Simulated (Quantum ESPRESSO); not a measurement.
Geometry relaxation of Ca (part 1 of 2)

System: Ca (P-1, 2 atoms in the cell).
Method: Kohn-Sham DFT of a periodic cell, LDA, PseudoDojo 0.4.1 SR LDA stringent, no spin polarisation (Quantum ESPRESSO 7.5).

The structure derives from a Materials Project entry.

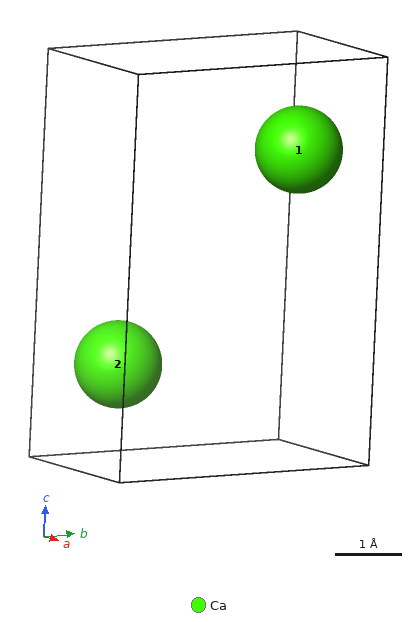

*The structure as given in the input (ball-and-stick view of the cell of the calculation, set on other vectors, seen slightly off an axis; atoms are numbered from 1 in the order of the input).*

Near neighbours in the crystal (not all of them lie inside the picture): Ca has 11 Ca at 3.63 to 4.19 Å.

**Input file**
```
&CONTROL
  calculation = 'relax'
  prefix = 'pwscf'
  outdir = './tmp'
  pseudo_dir = './pseudo'
  tprnfor = .true.
  disk_io = 'low'
  nstep = 40
  forc_conv_thr = 0.0004
  etot_conv_thr = 1d-05
/
&SYSTEM
  ibrav = 0
  nat = 2
  ntyp = 1
  ecutwfc = 72
  nbnd = 16
  occupations = 'smearing'
  smearing = 'fd'
  degauss = 0.01469973
/
&ELECTRONS
  conv_thr = 4d-10
  electron_maxstep = 120
  mixing_beta = 0.5
/
&IONS
  ion_dynamics = 'bfgs'
/
ATOMIC_SPECIES
Ca    40.0780 Ca.upf
CELL_PARAMETERS angstrom
   2.0964874600   -2.1017318100   -2.4453524600
  -2.0964874600   -2.1017318100   -2.4453524600
   0.0000000000    4.2034636200   -4.8907049200
ATOMIC_POSITIONS crystal
Ca     0.2447745500    0.2603442600    0.2327308200
Ca     0.7552254500    0.7396557400    0.7672691800
K_POINTS automatic
4 4 2 0 0 0
```

Run on 1 thread of Intel Xeon (Sapphire Rapids), 16 GiB of memory available, shared host.

Launch command:
```bash
OMP_NUM_THREADS=1 pw.x -in pw.in > pw.out
```

**Log**
```
This program is part of the open-source Quantum ESPRESSO suite
     for quantum simulation of materials; please cite
         "P. Giannozzi et al., J. Phys.:Condens. Matter 21 395502 (2009);
         "P. Giannozzi et al., J. Phys.:Condens. Matter 29 465901 (2017);
         "P. Giannozzi et al., J. Chem. Phys. 152 154105 (2020);
          URL
     in publications or presentations arising from this work. More details at

     Message from routine setup:
     using ibrav=0 with symmetry is DISCOURAGED, use correct ibrav instead

     G-vector sticks info
     --------------------
     sticks:   dense  smooth     PW     G-vecs:    dense   smooth      PW
     Sum        1105    1105    327                48011    48011    7547

     Using Slab Decomposition

     bravais-lattice index     =            0
     lattice parameter (alat)  =       7.2680  a.u.
     unit-cell volume          =     581.6981 (a.u.)^3
     number of atoms/cell      =            2
     number of atomic types    =            1
     number of electrons       =        20.00
     number of Kohn-Sham states=           16
     kinetic-energy cutoff     =      72.0000  Ry
     charge density cutoff     =     288.0000  Ry
     scf convergence threshold =      4.0E-10
     mixing beta               =       0.5000
     number of iterations used =            8  plain     mixing
     energy convergence thresh.=      1.0E-05
     force convergence thresh. =      4.0E-04
     Exchange-correlation= SLA  PW   NOGX NOGC
                           (   1   4   0   0   0   0   0)
     nstep                     =           40

     celldm(1)=   7.268026  celldm(2)=   0.000000  celldm(3)=   0.000000
     celldm(4)=   0.000000  celldm(5)=   0.000000  celldm(6)=   0.000000

     crystal axes: (cart. coord. in units of alat)
               a(1) = (   0.545098  -0.546462  -0.635805 )
               a(2) = (  -0.545098  -0.546462  -0.635805 )
               a(3) = (   0.000000   1.092923  -1.271610 )

     reciprocal axes: (cart. coord. in units 2 pi/alat)
               b(1) = (  0.917266 -0.457489 -0.393202 )
               b(2) = ( -0.917266 -0.457489 -0.393202 )
               b(3) = ( -0.000000  0.457489 -0.393202 )

     PseudoPot. # 1 for Ca read from file:
     Ca.upf
     Pseudo is Norm-conserving + core correction, Zval = 10.0
     Generated using ONCVPSP code by D. R. Hamann
     Using radial grid of 1724 points,  6 beta functions with:
                l(1) =   0
                l(2) =   0
                l(3) =   1
                l(4) =   1
                l(5) =   2
                l(6) =   2

     atomic species   valence    mass     pseudopotential
     Ca               10.00    40.07800     Ca( 1.00)

      2 Sym. Ops., with inversion, found

   Cartesian axes

     site n.     atom                  positions (alat units)
         1        Ca     tau(   1) = (  -0.0084870  -0.0216711  -0.6170998  )
         2        Ca     tau(   2) = (   0.0084870   0.0216711  -1.9261196  )

     number of k points=    20  Fermi-Dirac smearing, width (Ry)=  0.0147
                       cart. coord. in units 2pi/alat
        k(    1) = (   0.0000000   0.0000000  -0.0000000), wk =   0.0625000
        k(    2) = (   0.0000000  -0.2287443   0.1966012), wk =   0.0625000
        k(    3) = (  -0.2293165  -0.1143722  -0.0983006), wk =   0.1250000
        k(    4) = (  -0.2293165  -0.3431165   0.0983006), wk =   0.1250000
        k(    5) = (   0.4586331   0.2287443   0.1966012), wk =   0.0625000
        k(    6) = (   0.4586331   0.0000000   0.3932024), wk =   0.0625000
        k(    7) = (   0.0000000  -0.2287443  -0.1966012), wk =   0.1250000
        k(    8) = (   0.0000000  -0.4574887   0.0000000), wk =   0.1250000
        k(    9) = (   0.6879496   0.1143722   0.0983006), wk =   0.1250000
        k(   10) = (   0.6879496  -0.1143722   0.2949018), wk =   0.1250000
        k(   11) = (   0.4586331   0.0000000   0.0000000), wk =   0.1250000
        k(   12) = (   0.4586331  -0.2287443   0.1966012), wk =   0.1250000
        k(   13) = (   0.0000000   0.4574887   0.3932024), wk =   0.0625000
        k(   14) = (   0.0000000   0.2287443   0.5898036), wk =   0.0625000
        k(   15) = (  -0.2293165   0.1143722   0.0983006), wk =   0.1250000
        k(   16) = (  -0.2293165   0.3431165  -0.0983006), wk =   0.1250000
        k(   17) = (   0.4586331  -0.2287443  -0.1966012), wk =   0.0625000
        k(   18) = (   0.4586331  -0.0000000  -0.3932024), wk =   0.0625000
        k(   19) = (   0.6879496  -0.1143722  -0.0983006), wk =   0.1250000
        k(   20) = (   0.6879496   0.1143722  -0.2949018), wk =   0.1250000

     Dense  grid:    48011 G-vectors     FFT dimensions: (  40,  40,  72)

     Initial potential from superposition of free atoms

     starting charge      19.9914, renormalised to      20.0000
     Starting wfcs are   10 randomized atomic wfcs +    6 random wfcs

     Self-consistent Calculation

     iteration #  1     ecut=    72.00 Ry     beta= 0.50
     Davidson diagonalization with overlap
     ethr =  1.00E-02,  avg # of iterations =  9.7

     Threshold (ethr) on eigenvalues was too large:
     Diagonalizing with lowered threshold

     Davidson diagonalization with overlap
     c_bands:  1 eigenvalues not converged
     c_bands:  1 eigenvalues not converged
     ethr =  7.06E-05,  avg # of iterations = 11.2

     total energy              =    -154.69421491 Ry
     estimated scf accuracy    <       0.01352655 Ry

     iteration #  2     ecut=    72.00 Ry     beta= 0.50
     Davidson diagonalization with overlap
     ethr =  6.76E-05,  avg # of iterations =  2.6

     total energy              =    -154.69718251 Ry
     estimated scf accuracy    <       0.01096208 Ry

     iteration #  3     ecut=    72.00 Ry     beta= 0.50
     Davidson diagonalization with overlap
     ethr =  5.48E-05,  avg # of iterations =  1.9

     total energy              =    -154.69901797 Ry
     estimated scf accuracy    <       0.00027812 Ry

     iteration #  4     ecut=    72.00 Ry     beta= 0.50
     Davidson diagonalization with overlap
     c_bands:  1 eigenvalues not converged
     c_bands:  2 eigenvalues not converged
     c_bands:  2 eigenvalues not converged
     c_bands:  2 eigenvalues not converged
     c_bands:  1 eigenvalues not converged
     c_bands:  1 eigenvalues not converged
     ethr =  1.39E-06,  avg # of iterations = 14.0

     total energy              =    -154.69906826 Ry
     estimated scf accuracy    <       0.00005190 Ry

     iteration #  5     ecut=    72.00 Ry     beta= 0.50
     Davidson diagonalization with overlap
     ethr =  2.60E-07,  avg # of iterations =  4.8

     total energy              =    -154.69907864 Ry
     estimated scf accuracy    <       0.00000382 Ry

     iteration #  6     ecut=    72.00 Ry     beta= 0.50
     Davidson diagonalization with overlap
     ethr =  1.91E-08,  avg # of iterations =  4.1

     total energy              =    -154.69907949 Ry
     estimated scf accuracy    <       0.00000034 Ry

     iteration #  7     ecut=    72.00 Ry     beta= 0.50
     Davidson diagonalization with overlap
     ethr =  1.69E-09,  avg # of iterations =  3.6

     total energy              =    -154.69907960 Ry
     estimated scf accuracy    <       0.00000003 Ry

     iteration #  8     ecut=    72.00 Ry     beta= 0.50
     Davidson diagonalization with overlap
     ethr =  1.31E-10,  avg # of iterations =  4.8

     total energy              =    -154.69907961 Ry
     estimated scf accuracy    <          2.8E-09 Ry

     iteration #  9     ecut=    72.00 Ry     beta= 0.50
     Davidson diagonalization with overlap
     ethr =  1.42E-11,  avg # of iterations =  3.7

     End of self-consistent calculation

          k = 0.0000 0.0000-0.0000 (  5985 PWs)   bands (ev):

   -37.0086 -36.9922 -18.3042 -18.2009 -18.1626 -18.1625 -18.1581 -18.1549
     0.6833   3.6819   4.6005   6.2503   6.7157   6.7527   7.3247   7.3256

          k = 0.0000-0.2287 0.1966 (  6008 PWs)   bands (ev):

   -37.0049 -36.9958 -18.2609 -18.2019 -18.1909 -18.1675 -18.1620 -18.1611
     1.5826   1.8355   5.7888   6.3580   6.4879   6.6991   7.3908   7.4402

          k =-0.2293-0.1144-0.0983 (  6005 PWs)   bands (ev):

   -37.0024 -36.9906 -18.2810 -18.2371 -18.2102 -18.1815 -18.1702 -18.1633
     1.5397   4.3962   4.7849   5.6049   6.1967   6.6714   7.3701   7.5581

          k =-0.2293-0.3431 0.0983 (  5994 PWs)   bands (ev):

   -36.9999 -36.9931 -18.2703 -18.2522 -18.1983 -18.1864 -18.1749 -18.1614
     2.3026   2.6558   5.5901   5.8220   6.0261   6.3861   7.4765   7.7220

          k = 0.4586 0.2287 0.1966 (  5988 PWs)   bands (ev):

   -36.9941 -36.9913 -18.2795 -18.2776 -18.2231 -18.2069 -18.1831 -18.1721
     3.6327   3.6825   5.2343   5.2354   5.6231   5.9453   7.5486   7.7502

          k = 0.4586 0.0000 0.3932 (  6010 PWs)   bands (ev):

   -36.9941 -36.9912 -18.2990 -18.2983 -18.2142 -18.1984 -18.1742 -18.1574
     3.6832   3.9643   4.6229   5.0865   5.4802   6.2623   7.3563   8.2634

          k = 0.0000-0.2287-0.1966 (  6009 PWs)   bands (ev):

   -37.0016 -36.9874 -18.2866 -18.2319 -18.2224 -18.2104 -18.1759 -18.1567
     1.7040   4.3107   4.8167   6.0494   6.5093   6.5614   7.0163   7.4461

          k = 0.0000-0.4575 0.0000 (  5993 PWs)   bands (ev):

   -36.9986 -36.9904 -18.2557 -18.2287 -18.2141 -18.2107 -18.1907 -18.1849
     2.3478   2.9195   5.8454   6.0773   6.2760   6.8470   7.0668   7.1957

          k = 0.6879 0.1144 0.0983 (  6009 PWs)   bands (ev):

   -36.9950 -36.9863 -18.2763 -18.2663 -18.2547 -18.2152 -18.1987 -18.1716
     3.3115   4.6821   4.9207   5.3145   5.8385   6.1482   7.3381   7.6776

          k = 0.6879-0.1144 0.2949 (  5992 PWs)   bands (ev):

   -36.9933 -36.9880 -18.2794 -18.2741 -18.2437 -18.2211 -18.1889 -18.1756
     3.6873   4.2792   5.0734   5.2178   5.7294   6.1798   7.2361   7.4001

          k = 0.4586 0.0000 0.0000 (  5991 PWs)   bands (ev):

   -36.9941 -36.9913 -18.2598 -18.2469 -18.2306 -18.2089 -18.2058 -18.1910
     2.8988   4.9310   5.1153   5.1252   6.1280   6.1820   6.9357   7.5723

          k = 0.4586-0.2287 0.1966 (  5988 PWs)   bands (ev):

   -36.9935 -36.9919 -18.2811 -18.2738 -18.2232 -18.2122 -18.1780 -18.1740
     3.5612   3.7815   5.1279   5.2633   5.7825   5.8177   7.5533   7.7598

          k = 0.0000 0.4575 0.3932 (  6012 PWs)   bands (ev):

   -36.9946 -36.9826 -18.2999 -18.2831 -18.2458 -18.2414 -18.1939 -18.1584
     3.6828   4.4526   4.6740   4.9310   6.2446   6.9863   7.4501   8.2110

          k = 0.0000 0.2287 0.5898 (  6010 PWs)   bands (ev):

   -36.9920 -36.9852 -18.2887 -18.2733 -18.2381 -18.2271 -18.2062 -18.1899
     4.2818   4.2908   4.8104   4.8616   6.3113   6.6939   6.8770   7.2577

          k =-0.2293 0.1144 0.0983 (  6005 PWs)   bands (ev):

   -37.0023 -36.9907 -18.2812 -18.2379 -18.2097 -18.1806 -18.1691 -18.1648
     1.5398   4.4026   4.7828   5.6038   6.1888   6.6840   7.3670   7.5129

          k =-0.2293 0.3431-0.0983 (  5994 PWs)   bands (ev):

   -36.9998 -36.9933 -18.2699 -18.2535 -18.1974 -18.1869 -18.1738 -18.1622
     2.3033   2.6555   5.5848   5.8169   6.0478   6.3830   7.4692   7.7239

          k = 0.4586-0.2287-0.1966 (  5988 PWs)   bands (ev):

   -36.9931 -36.9923 -18.2836 -18.2758 -18.2165 -18.2103 -18.1829 -18.1732
     3.6463   3.6692   5.1842   5.2943   5.6563   5.9122   7.5102   7.7847

          k = 0.4586-0.0000-0.3932 (  6010 PWs)   bands (ev):

   -36.9931 -36.9923 -18.3035 -18.2948 -18.2111 -18.2002 -18.1738 -18.1581
     3.6847   3.9639   4.6236   5.0921   5.4758   6.2690   7.3342   8.2789

          k = 0.6879-0.1144-0.0983 (  6009 PWs)   bands (ev):

   -36.9949 -36.9864 -18.2781 -18.2701 -18.2476 -18.2167 -18.1978 -18.1725
     3.3116   4.6850   4.9213   5.3078   5.8441   6.1568   7.3206   7.7034

          k = 0.6879 0.1144-0.2949 (  5992 PWs)   bands (ev):

   -36.9931 -36.9882 -18.2820 -18.2738 -18.2396 -18.2226 -18.1877 -18.1771
     3.6870   4.2813   5.0657   5.2301   5.7134   6.2011   7.2133   7.4066

     the Fermi energy is     4.6179 ev

!    total energy              =    -154.69907961 Ry
     estimated scf accuracy    <          3.6E-10 Ry
     smearing contrib. (-TS)   =      -0.02569342 Ry
     internal energy E=F+TS    =    -154.67338619 Ry

     The total energy is F=E-TS. E is the sum of the following terms:
     one-electron contribution =     -79.44810046 Ry
     hartree contribution      =      40.43046612 Ry
     xc contribution           =     -28.81529605 Ry
     ewald contribution        =     -86.84045580 Ry

     convergence has been achieved in   9 iterations

     Forces acting on atoms (cartesian axes, Ry/au):

     atom    1 type  1   force =     0.00214226    0.00846516   -0.00746188
     atom    2 type  1   force =    -0.00214226   -0.00846516    0.00746188

     Total force =     0.016244     Total SCF correction =     0.000111

     BFGS Geometry Optimization
     Energy error            =      2.6E-04 Ry
     Gradient error          =      8.5E-03 Ry/Bohr

     number of scf cycles    =   1
     number of bfgs steps    =   0

     energy             new  =    -154.6990796106 Ry

     new trust radius        =       0.0114859820 bohr
     new conv_thr            =       0.0000000004 Ry

ATOMIC_POSITIONS (crystal)
Ca               0.2449157620        0.2599447424        0.2336673524
Ca               0.7550842380        0.7400552576        0.7663326476

     NEW-OLD atomic charge density approx. for the potential

     Self-consistent Calculation

     iteration #  1     ecut=    72.00 Ry     beta= 0.50
     Davidson diagonalization with overlap
     ethr =  1.00E-06,  avg # of iterations =  6.0

     total energy              =    -154.69932330 Ry
     estimated scf accuracy    <       0.00003056 Ry

[... 83 further cycles ...]
     iteration #  3     ecut=    72.00 Ry     beta= 0.50
     Davidson diagonalization with overlap
     ethr =  1.13E-10,  avg # of iterations =  1.9

     total energy              =    -154.70152270 Ry
     estimated scf accuracy    <          1.6E-09 Ry

     iteration #  4     ecut=    72.00 Ry     beta= 0.50
     Davidson diagonalization with overlap
     ethr =  8.17E-12,  avg # of iterations =  4.8

     total energy              =    -154.70152270 Ry
     estimated scf accuracy    <          1.3E-10 Ry

     iteration #  5     ecut=    72.00 Ry     beta= 0.50
     Davidson diagonalization with overlap
     ethr =  6.50E-13,  avg # of iterations =  4.0

     total energy              =    -154.70152270 Ry
     estimated scf accuracy    <          1.3E-11 Ry

     iteration #  6     ecut=    72.00 Ry     beta= 0.50
     Davidson diagonalization with overlap
     ethr =  1.00E-13,  avg # of iterations =  2.7

     End of self-consistent calculation

          k = 0.0000 0.0000-0.0000 (  5985 PWs)   bands (ev):

   -37.0192 -37.0056 -18.3047 -18.2087 -18.1754 -18.1751 -18.1725 -18.1677
     0.6831   3.6857   4.5924   6.2663   6.7190   6.7353   7.3175   7.3339

          k = 0.0000-0.2287 0.1966 (  6008 PWs)   bands (ev):

   -37.0125 -37.0124 -18.2379 -18.2373 -18.1908 -18.1905 -18.1745 -18.1745
     1.7026   1.7053   6.0547   6.0606   6.5973   6.6005   7.4264   7.4279

          k =-0.2293-0.1144-0.0983 (  6005 PWs)   bands (ev):

   -37.0134 -37.0038 -18.2789 -18.2431 -18.2264 -18.1909 -18.1842 -18.1804
     1.5394   4.3981   4.7761   5.6309   6.1982   6.6651   7.3729   7.5623

          k =-0.2293-0.3431 0.0983 (  5994 PWs)   bands (ev):

   -37.0091 -37.0080 -18.2649 -18.2624 -18.2069 -18.2048 -18.1885 -18.1766
     2.3400   2.6085   5.7171   5.7387   6.0140   6.3566   7.5068   7.7312

          k = 0.4586 0.2287 0.1966 (  5988 PWs)   bands (ev):

   -37.0049 -37.0046 -18.2828 -18.2828 -18.2266 -18.2237 -18.1934 -18.1934
     3.6603   3.6695   5.2139   5.2293   5.7748   5.7823   7.6407   7.6472

          k = 0.4586 0.0000 0.3932 (  6010 PWs)   bands (ev):

   -37.0055 -37.0040 -18.3066 -18.3022 -18.2226 -18.2106 -18.1875 -18.1724
     3.6894   3.9825   4.6028   5.0775   5.4788   6.2522   7.3399   8.2660

          k = 0.0000-0.2287-0.1966 (  6009 PWs)   bands (ev):

   -37.0124 -37.0007 -18.2868 -18.2427 -18.2301 -18.2249 -18.1906 -18.1693
     1.7039   4.3120   4.8193   6.0566   6.5238   6.6020   7.0133   7.4287

          k = 0.0000-0.4575 0.0000 (  5993 PWs)   bands (ev):

   -37.0073 -37.0058 -18.2498 -18.2359 -18.2257 -18.2133 -18.2116 -18.2091
     2.3670   2.8909   5.9695   6.0978   6.1795   7.0050   7.0475   7.0635

          k = 0.6879 0.1144 0.0983 (  6009 PWs)   bands (ev):

   -37.0062 -36.9992 -18.2822 -18.2769 -18.2548 -18.2271 -18.2153 -18.1867
     3.3152   4.6975   4.9293   5.3015   5.8608   6.1345   7.3355   7.6765

          k = 0.6879-0.1144 0.2949 (  5992 PWs)   bands (ev):

   -37.0033 -37.0022 -18.2854 -18.2828 -18.2457 -18.2344 -18.2012 -18.1935
     3.7045   4.2593   5.1492   5.1907   5.6882   6.1832   7.2802   7.3838

          k = 0.4586 0.0000 0.0000 (  5991 PWs)   bands (ev):
```

The LDA relaxation behind this (2 atoms in its input) needed 3.6 min on one thread of Intel Xeon Platinum 8488C (Sapphire Rapids). The machine was shared with other jobs, which can slow a run.
